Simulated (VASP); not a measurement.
# The crystal structure of LiZn

LiZn, cubic, space group Fd3̄m (No. 227), a = 5.931 Å. This is the relaxed structure, by PBEsol with D3(BJ) dispersion in VASP.

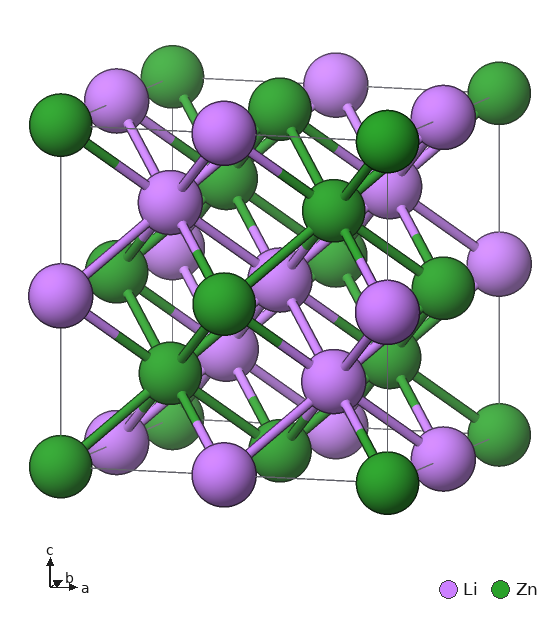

Thin lines mark the conventional cell.

Around each Li lie four Li and four Zn, at the corners of a regular cube, 2.57 Å away. Each Zn has four Li and four Zn neighbours, 2.57 Å away, at the corners of a regular cube.

The conventional cell holds 8 formula units in 208.6 Å³, which makes a density of 4.61 g/cm³. The relaxed cell's volume is 13.9 % smaller than the measured one.

Run time: 55 s on 2 MPI ranks of AMD EPYC 7R43 (Zen 3), shared host (VASP, cell relaxation, PBEsol+D3(BJ), LiZn, 4 atoms, k-mesh 6×6×6, cutoff 700 eV).
